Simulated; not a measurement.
**GdPd$_{3}$: geometry relaxation (part 1 of 2)**

- system: GdPd$_{3}$ (Pm-3m, 8 atoms in the cell)
- method: DFT PBE+U, scalar-relativistic, plane waves, PAW, Ueff = 6 eV on Gd f, spin-polarised

The structure derives from an entry of the Crystallography Open Database. Figures and captions count atoms from 1; the log counts them from 0 in places.

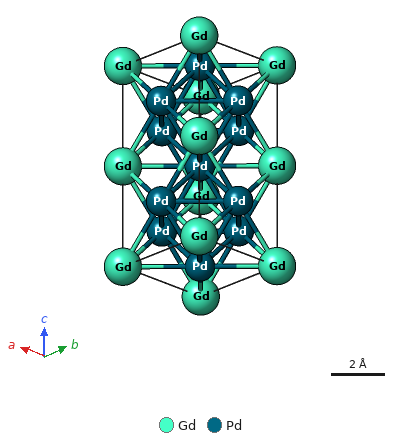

Figure 1. The input geometry (ball-and-stick view of the cell of the calculation, seen at an oblique angle). Near neighbours in the crystal (not all of them lie inside the picture): Gd has 12 Pd at 2.94 Å; Pd has 4 Gd at 2.94 Å and 8 Pd at 2.94 Å.

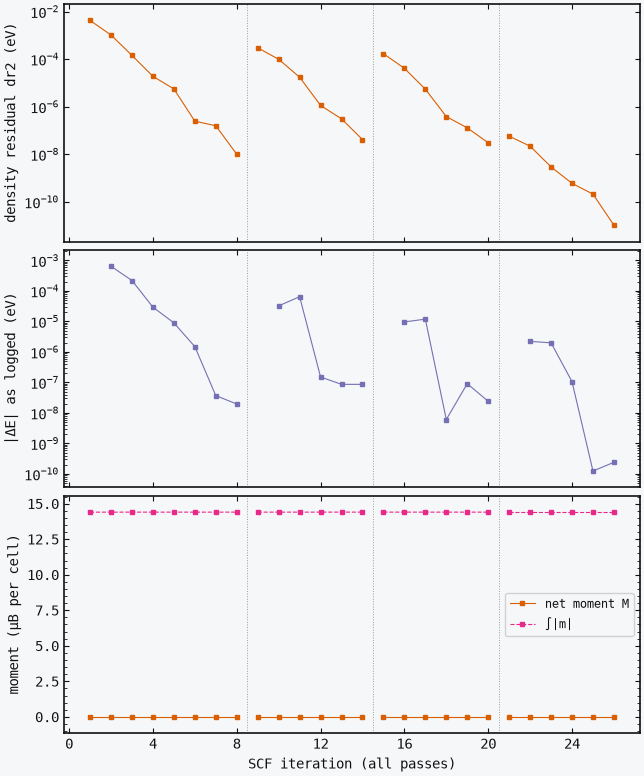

Figure 2. Convergence of the self-consistent field: density residual dr2, size of the energy change and magnetic moment against the SCF iteration. The dotted lines part the SCF passes of the relaxation: geometry steps, rejected trials and re-solves on a re-selected basis. The passes take 8, 6, 6 and 6 iterations. The net moment stays at 0.0 μB per cell.

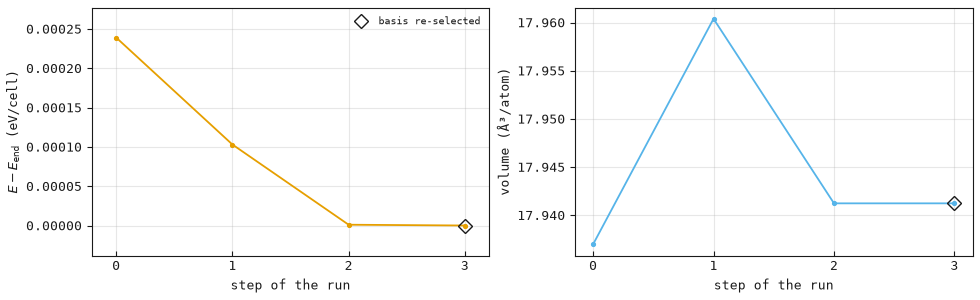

Figure 3. Progress of the relaxation, step by step (the first geometry is step 0 here and step 1 in the log). After 2 geometry steps the energy has fallen by 0.2 meV per cell of the calculation. All forces vanish by symmetry, so only the cell relaxes. Pressure: 0.06 GPa at the start and 0.03 GPa at the end. No atom moves by more than 0.005 Å relative to the cell. The space group (tolerance 0.01 Å) goes from Pm-3m (No. 221) to P4/mmm (No. 123). A last SCF at the same geometry on a re-selected plane-wave basis shifts the energy by next to nothing (0.0 meV per cell of the calculation). (Atoms are counted from 1 in the order of the input.)

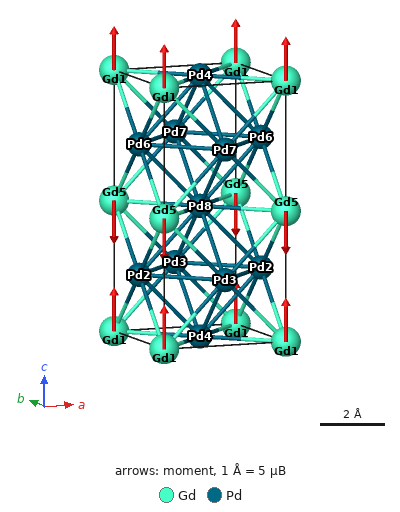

Figure 4. Magnetic moments of the sites as red arrows (ball-and-stick view of the cell of the calculation, seen slightly off an axis; atoms are numbered from 1 in the order of the input); small moments hardly show. The run is collinear, so the axis drawn is arbitrary. Site moments: Gd1 (7.03 μB); Gd5 (−7.03 μB). They are counted near the atoms and needn't add up to the moment of the cell.

These pictures come from the run below.

The input:
```yaml
crystal:
  lattice:
    - [4.1553070261, 0.0, 0.0]
    - [0.0, 4.1553070261, 0.0]
    - [0.0, 0.0, 8.3106140522]
  atoms:
    - { symbol: Gd, position: [0.0, 0.0, 0.0], spin: 7.74 }
    - { symbol: Pd, position: [0.0, 0.5, 0.25] }
    - { symbol: Pd, position: [0.5, 0.0, 0.25] }
    - { symbol: Pd, position: [0.5, 0.5, 0.0] }
    - { symbol: Gd, position: [0.0, 0.0, 0.5], spin: -7.74 }
    - { symbol: Pd, position: [0.0, 0.5, 0.75] }
    - { symbol: Pd, position: [0.5, 0.0, 0.75] }
    - { symbol: Pd, position: [0.5, 0.5, 0.5] }
basis:
  ecutwfc: 420
  ecutrho_ratio: 4
kpoints:
  mp_grid: { grid: [10, 10, 6] }
hamiltonian:
  xc: pbe
  hubbard: { sites: [{ species: Gd, l: f, u_eff: 6.0 }] }
scf:
  occupations: { method: gaussian, width: 0.05 }
  lower_state_search: "off"
output:
  forces: true
  stress: true
  eigenvalues: true
  populations: true
magnetization:
  spin_polarized: true
relax:
  f_tol: 0.01
  max_steps: 30
  cell: { stress_tol: 0.05 }
checkpoint:
  read: start.run
  write: ck
  compress: false
  write_wavefunctions: false
  write_every: 100000
```

Launched with:
```bash
dft run input.yaml --threads 8 --pin off --max-ram 22528MiB --backend cpu --events-out ev --progress --plain --runs-dir out
```

Log:
```
Warning: checkpoint.read: spin seed differs: saved a9f5a04ca6aa…, current c4b8d7be56d1…; the loaded state replaces the seed-built initial guess (but the starting_ns of a DFT+U solve that opens without the state's occupation matrices), so the run may converge into the producing seed's basin, or, where the symmetry group that follows from this deck's starting moments and starting_ns does not hold the saved magnetisation, lose that magnetisation at its first build. Where atoms have moved since the state was saved, this difference can also decide whether moments are moved with them. A self-consistent run of this deck without the state starts from its starting moments and, under a DFT+U term, its starting_ns
Gd: projections on atomic orbitals take those of the free atom [Kr 4d10] 4f7 5s2 5p6 5d1 6s2, of charge +0.00 (hamiltonian.pseudopotentials.projection_atoms); the dataset's partial waves leave at most 2.5e-4 of an orbital's norm unspanned inside its sphere
Pd: projections on atomic orbitals take those of the free atom [Ar 3d10] 4s2 4p6 4d10, of charge +0.00 (hamiltonian.pseudopotentials.projection_atoms); the dataset's partial waves leave at most 1.0e-5 of an orbital's norm unspanned inside its sphere
Engine: dft, aarch64-unknown-linux-gnu
Pseudopotentials: kind: paw
Pseudopotential: Gd, paw, valence charge 18, recommended cutoff 420 eV (normal), Gd.paw
Pseudopotential: Pd, paw, valence charge 18, recommended cutoff 420 eV (normal), Pd.paw
Functional definition: PBE
  parameter kappa = 0.804
  parameter beta = 0.06672455060314922
  exchange = pbe_x(kappa = kappa, mu = beta*pi^2/3)
  correlation = pbe_c(beta = beta)
Crystal: 8 atoms, lattice volume = 143.496 Å³
Basis set: ecut = 420 eV, 2771 PW (Γ), exchange–correlation on 60×60×120 points (8 copies of the dense FFT grid, shifted against one another)
Bands: 96, of which v1, the nominal top of the filled ones, is band 72 counted from 1 (71 counted from 0)
Symmetry: 16 space group operations
Space group: P4/mmm (ITA 123), of the structure as read, at distance tolerance 5.2e-5 Å
Magnetic group: BNS 123.348 (UNI 1008), of the structure as read, at distance tolerance 5.2e-5 Å
k-points: 84 of 600
Non-local potential: Gd, projectors of the file, l = 0: 3, l = 1: 2, l = 2: 2, l = 3: 3
Non-local potential: Pd, projectors of the file, l = 0: 2, l = 1: 2, l = 2: 2, l = 3: 1
PAW form: soft (Blöchl's): semilocal exchange-correlation on the pseudo side does not see the compensation charge
PAW one-centre angular grid: Gd, 590 points (default); XC on 64 Gauss nodes
PAW one-centre angular grid: Pd, 590 points (default); XC on 64 Gauss nodes
Initial density: read from a saved state, or passed on in memory by an earlier SCF of this step, an earlier step, the calling program or the single point that the run made first
Stability of the state it starts from, as read at its close in the collinear treatment: not read negative (Ritz values of 1 − χ₀K, real part plus size of imaginary part, from 0.97 to 1.1, by its mixing steps under the symmetry group of the SCF that read it); its run was given moments
Starting moments: Σ|m| = 15.48 μB on 2 of 8 sites; this step starts from the density that it was given
Initial wavefunctions: pseudopotential atomic-orbital guess
Functional: x = pbe(κ = 0.804, μ = 0.2195149727645171), c = pbe(β = 0.06672455060314922)
the translation (0, 0, 0.5) carries every atom to within crystal.symmetry.tolerance of an atom of its element with the starting moment reversed, but both spin channels are solved: the run starts from a saved state that isn't shown to keep it, or this solve from the single point that its walk made first
iter 1 solved again at ethr=2.97e-6 eV; its pass at ethr=3.10e-3 eV (dr2=4.27e-3 eV) is discarded
SCF iter   1: F=—  HF=-60507.852162 eV  |F-HF|=—  |Δ(HF+E_count)|=         —  Δρ=1.11e-3 (↑1.11e-3 ↓1.11e-3)  dr2=4.21e-3  dr2_m=2.60e-6  M=-0.000 μB ∫|m|=14.401 μB  β_m=0.30  ethr=2.97e-6  ⟨swp⟩=3.1  Hψ=90779  notcnv=0
preconditioner: auto → Kerker (q_TF=auto, 2.730 Å⁻¹)  [metal: Δε(μ)=0.021 eV  Ē_g=10.069 eV  σ=0.050 eV  W_gap=0.23  n_scr=54 (ndim 8)  ℏωp=29.7 eV  f_vac=0.000  D(μ)=3.37/eV (n_scr^D=16)]
spin=Collinear: Kerker preconditioning applied to the charge; magnetization (m = ρ↑ − ρ↓) channel mixes plain (no charge-response kernel on spin).
SCF iter   2: F=—  HF=-60507.851518 eV  |F-HF|=—  |Δ(HF+E_count)|=   6.44e-4  Δρ=6.83e-4 (↑6.83e-4 ↓6.83e-4)  dr2=1.03e-3  dr2_m=1.47e-6  M=-0.000 μB ∫|m|=14.402 μB  β_m=0.45  ethr=2.93e-6  ⟨swp⟩=1.0  Hψ=16128  notcnv=0
SCF iter   3: F=—  HF=-60507.851298 eV  |F-HF|=—  |Δ(HF+E_count)|=   2.20e-4  Δρ=2.54e-4 (↑2.54e-4 ↓2.54e-4)  dr2=1.43e-4  dr2_m=3.83e-7  M=-0.000 μB ∫|m|=14.403 μB  β_m=0.67  ethr=7.16e-7  ⟨swp⟩=1.7  Hψ=18635  notcnv=0
SCF iter   4: F=—  HF=-60507.851269 eV  |F-HF|=—  |Δ(HF+E_count)|=   2.94e-5  Δρ=4.10e-5 (↑4.10e-5 ↓4.09e-5)  dr2=1.89e-5  dr2_m=7.11e-8  M=-0.000 μB ∫|m|=14.403 μB  β_m=0.67  ethr=9.92e-8  ⟨swp⟩=2.1  Hψ=24111  notcnv=0
SCF iter   5: F=—  HF=-60507.851260 eV  |F-HF|=—  |Δ(HF+E_count)|=   8.99e-6  Δρ=2.53e-5 (↑2.53e-5 ↓2.53e-5)  dr2=5.56e-6  dr2_m=3.88e-9  M=-0.000 μB ∫|m|=14.403 μB  β_m=0.77  ethr=1.31e-8  ⟨swp⟩=2.0  Hψ=20475  notcnv=0
SCF iter   6: F=—  HF=-60507.851259 eV  |F-HF|=—  |Δ(HF+E_count)|=   1.49e-6  Δρ=7.01e-6 (↑7.00e-6 ↓7.01e-6)  dr2=2.46e-7  dr2_m=3.36e-10  M=-0.000 μB ∫|m|=14.403 μB  β_m=0.89  ethr=3.86e-9  ⟨swp⟩=2.0  Hψ=22279  notcnv=0
SCF iter   7: F=—  HF=-60507.851259 eV  |F-HF|=—  |Δ(HF+E_count)|=   3.69e-8  Δρ=4.84e-6 (↑4.84e-6 ↓4.83e-6)  dr2=1.58e-7  dr2_m=2.67e-10  M=0.000 μB ∫|m|=14.403 μB  β_m=0.75  ethr=6.94e-11  ⟨swp⟩=5.0  Hψ=61358  notcnv=0
SCF iter   8: F=-60507.851259 eV  HF=-60507.851259 eV  |F-HF|=3.09e-9  |Δ(HF+E_count)|=   1.96e-8  Δρ=1.37e-6 (↑1.37e-6 ↓1.37e-6)  dr2=1.00e-8  dr2_m=1.23e-11  M=0.000 μB ∫|m|=14.403 μB  ethr=6.94e-11  ⟨swp⟩=3.0  Hψ=49790  notcnv=0
SCF 1 converged in 8 iterations: F = -60507.851259 eV  dr2 = 1.00e-8
  greatest PAW one-centre occupation: 0.999 electrons in one spin orbital (limit 2), on the Pd atom at site 7 (counted from 0), in its partial waves of l = 0
relax step   1: F+E_penalty+E_count = -60507.85125856 eV  Δ(F+E_penalty+E_count) = +0.000e0 eV  max|allowed force component| = 5.293e-8 eV/Å  Δτ_max = 0.0000 Å  P = +0.055 GPa  Ω = 143.496 Å³  (8 SCF iters, dr2 threshold 1.00e-7 eV, accepted)
Crystal: 8 atoms, lattice volume = 143.683 Å³
Basis set: ecut = 420 eV, 2779 PW (Γ), exchange–correlation on 60×60×120 points (8 copies of the dense FFT grid, shifted against one another)
Initial density: handed on by an earlier stage of this run
Initial wavefunctions: those handed on with the density
the translation (0, 0, 0.5) carries every atom to within crystal.symmetry.tolerance of an atom of its element with the starting moment reversed, but both spin channels are solved: the run starts from a saved state that isn't shown to keep it, or this solve from the single point that its walk made first
iter 1 solved again at ethr=3.29e-7 eV; its pass at ethr=3.10e-3 eV (dr2=4.74e-4 eV) is discarded
SCF iter   1: F=—  HF=-60507.851298 eV  |F-HF|=—  |Δ(HF+E_count)|=         —  Δρ=5.09e-4 (↑5.09e-4 ↓5.09e-4)  dr2=3.00e-4  dr2_m=2.84e-4  M=0.000 μB ∫|m|=14.403 μB  β_m=0.30  ethr=3.29e-7  ⟨swp⟩=2.9  Hψ=67837  notcnv=0
preconditioner: auto → Kerker (q_TF=auto, 2.729 Å⁻¹)  [metal: Δε(μ)=0.008 eV  Ē_g=10.058 eV  σ=0.050 eV  W_gap=0.09  n_scr=54 (ndim 8)  ℏωp=29.7 eV  f_vac=0.000  D(μ)=3.49/eV (n_scr^D=16)]
spin=Collinear: Kerker preconditioning applied to the charge; magnetization (m = ρ↑ − ρ↓) channel mixes plain (no charge-response kernel on spin).
SCF iter   2: F=—  HF=-60507.851330 eV  |F-HF|=—  |Δ(HF+E_count)|=   3.24e-5  Δρ=3.61e-4 (↑3.61e-4 ↓3.61e-4)  dr2=9.83e-5  dr2_m=1.50e-4  M=0.000 μB ∫|m|=14.403 μB  β_m=0.60  ethr=2.08e-7  ⟨swp⟩=1.6  Hψ=17312  notcnv=0
SCF iter   3: F=—  HF=-60507.851395 eV  |F-HF|=—  |Δ(HF+E_count)|=   6.49e-5  Δρ=7.34e-5 (↑7.34e-5 ↓7.34e-5)  dr2=1.74e-5  dr2_m=4.67e-6  M=0.000 μB ∫|m|=14.403 μB  β_m=0.61  ethr=6.83e-8  ⟨swp⟩=2.0  Hψ=24150  notcnv=0
SCF iter   4: F=—  HF=-60507.851396 eV  |F-HF|=—  |Δ(HF+E_count)|=   1.51e-7  Δρ=1.34e-5 (↑1.34e-5 ↓1.34e-5)  dr2=1.13e-6  dr2_m=4.04e-8  M=0.000 μB ∫|m|=14.404 μB  β_m=0.77  ethr=1.21e-8  ⟨swp⟩=2.1  Hψ=23350  notcnv=0
SCF iter   5: F=—  HF=-60507.851395 eV  |F-HF|=—  |Δ(HF+E_count)|=   8.65e-8  Δρ=6.15e-6 (↑6.15e-6 ↓6.13e-6)  dr2=3.08e-7  dr2_m=4.70e-9  M=0.000 μB ∫|m|=14.404 μB  β_m=0.69  ethr=7.85e-10  ⟨swp⟩=2.1  Hψ=24764  notcnv=0
SCF iter   6: F=-60507.851395 eV  HF=-60507.851395 eV  |F-HF|=2.79e-8  |Δ(HF+E_count)|=   8.65e-8  Δρ=2.02e-6 (↑2.02e-6 ↓2.02e-6)  dr2=4.15e-8  dr2_m=3.46e-10  M=0.000 μB ∫|m|=14.404 μB  ethr=8.52e-11  ⟨swp⟩=5.1  Hψ=63416  notcnv=0
SCF 2 converged in 6 iterations: F = -60507.851395 eV  dr2 = 4.15e-8
  greatest PAW one-centre occupation: 0.999 electrons in one spin orbital (limit 2), on the Pd atom at site 3 (counted from 0), in its partial waves of l = 0
relax step   2: F+E_penalty+E_count = -60507.85139537 eV  Δ(F+E_penalty+E_count) = -1.368e-4 eV  max|allowed force component| = 1.164e-7 eV/Å  Δτ_max = 0.0000 Å  P = -0.104 GPa  Ω = 143.683 Å³  energy of the carried Pulay correction = -6.221e-5 eV  (6 SCF iters, dr2 threshold 1.23e-7 eV, accepted)
Crystal: 8 atoms, lattice volume = 143.530 Å³
the translation (0, 0, 0.5) carries every atom to within crystal.symmetry.tolerance of an atom of its element with the starting moment reversed, but both spin channels are solved: the run starts from a saved state that isn't shown to keep it, or this solve from the single point that its walk made first
iter 1 solved again at ethr=1.06e-7 eV; its pass at ethr=3.10e-3 eV (dr2=1.52e-4 eV) is discarded
SCF iter   1: F=—  HF=-60507.851519 eV  |F-HF|=—  |Δ(HF+E_count)|=         —  Δρ=1.90e-4 (↑1.90e-4 ↓1.90e-4)  dr2=1.70e-4  dr2_m=2.55e-5  M=0.000 μB ∫|m|=14.404 μB  β_m=0.30  ethr=1.06e-7  ⟨swp⟩=2.1  Hψ=58955  notcnv=0
preconditioner: auto → Kerker (q_TF=auto, 2.730 Å⁻¹)  [metal: Δε(μ)=0.003 eV  Ē_g=10.060 eV  σ=0.050 eV  W_gap=0.04  n_scr=54 (ndim 8)  ℏωp=29.7 eV  f_vac=0.000  D(μ)=3.58/eV (n_scr^D=16)]
spin=Collinear: Kerker preconditioning applied to the charge; magnetization (m = ρ↑ − ρ↓) channel mixes plain (no charge-response kernel on spin).
SCF iter   2: F=—  HF=-60507.851509 eV  |F-HF|=—  |Δ(HF+E_count)|=   9.65e-6  Δρ=1.19e-4 (↑1.19e-4 ↓1.19e-4)  dr2=4.10e-5  dr2_m=1.37e-5  M=-0.000 μB ∫|m|=14.404 μB  β_m=0.46  ethr=1.06e-7  ⟨swp⟩=1.0  Hψ=16128  notcnv=0
SCF iter   3: F=—  HF=-60507.851497 eV  |F-HF|=—  |Δ(HF+E_count)|=   1.19e-5  Δρ=4.71e-5 (↑4.71e-5 ↓4.71e-5)  dr2=5.46e-6  dr2_m=2.21e-6  M=-0.000 μB ∫|m|=14.404 μB  β_m=0.60  ethr=2.85e-8  ⟨swp⟩=2.0  Hψ=19652  notcnv=0
SCF iter   4: F=—  HF=-60507.851497 eV  |F-HF|=—  |Δ(HF+E_count)|=   6.07e-9  Δρ=7.66e-6 (↑7.66e-6 ↓7.66e-6)  dr2=3.84e-7  dr2_m=8.79e-9  M=0.000 μB ∫|m|=14.403 μB  β_m=0.61  ethr=3.79e-9  ⟨swp⟩=2.0  Hψ=26344  notcnv=0
SCF iter   5: F=—  HF=-60507.851497 eV  |F-HF|=—  |Δ(HF+E_count)|=   9.12e-8  Δρ=4.05e-6 (↑4.05e-6 ↓4.05e-6)  dr2=1.29e-7  dr2_m=5.18e-9  M=0.000 μB ∫|m|=14.403 μB  β_m=0.74  ethr=3.59e-11  ⟨swp⟩=5.1  Hψ=64023  notcnv=0
SCF iter   6: F=-60507.851497 eV  HF=-60507.851497 eV  |F-HF|=2.60e-8  |Δ(HF+E_count)|=   2.40e-8  Δρ=1.94e-6 (↑1.94e-6 ↓1.94e-6)  dr2=3.05e-8  dr2_m=2.45e-10  M=-0.000 μB ∫|m|=14.403 μB  ethr=3.59e-11  ⟨swp⟩=4.2  Hψ=53754  notcnv=0
SCF 3 converged in 6 iterations: F = -60507.851497 eV  dr2 = 3.05e-8
relax step   3: F+E_penalty+E_count = -60507.85149728 eV  Δ(F+E_penalty+E_count) = -1.019e-4 eV  max|allowed force component| = 1.095e-8 eV/Å  Δτ_max = 0.0000 Å  P = +0.026 GPa  Ω = 143.530 Å³  energy of the carried Pulay correction = -1.124e-5 eV  (6 SCF iters, dr2 threshold 5.17e-8 eV, accepted)
Initial wavefunctions: pseudopotential atomic-orbital guess (no wavefunctions were taken with the density)
the translation (0, 0, 0.5) carries every atom to within crystal.symmetry.tolerance of an atom of its element with the starting moment reversed, but both spin channels are solved: the run starts from a saved state that isn't shown to keep it, or this solve from the single point that its walk made first
iter 1 solved again at ethr=4.88e-9 eV; its pass at ethr=3.10e-3 eV (dr2=7.02e-6 eV) is discarded
```

Timing: the PBE+U cell relaxation behind this (8 atoms in its input) needed 96 s of wall time on 8 threads of Arm Neoverse V1, with a peak memory of 2.3 GiB. The host was shared with other jobs. The program was a development build.
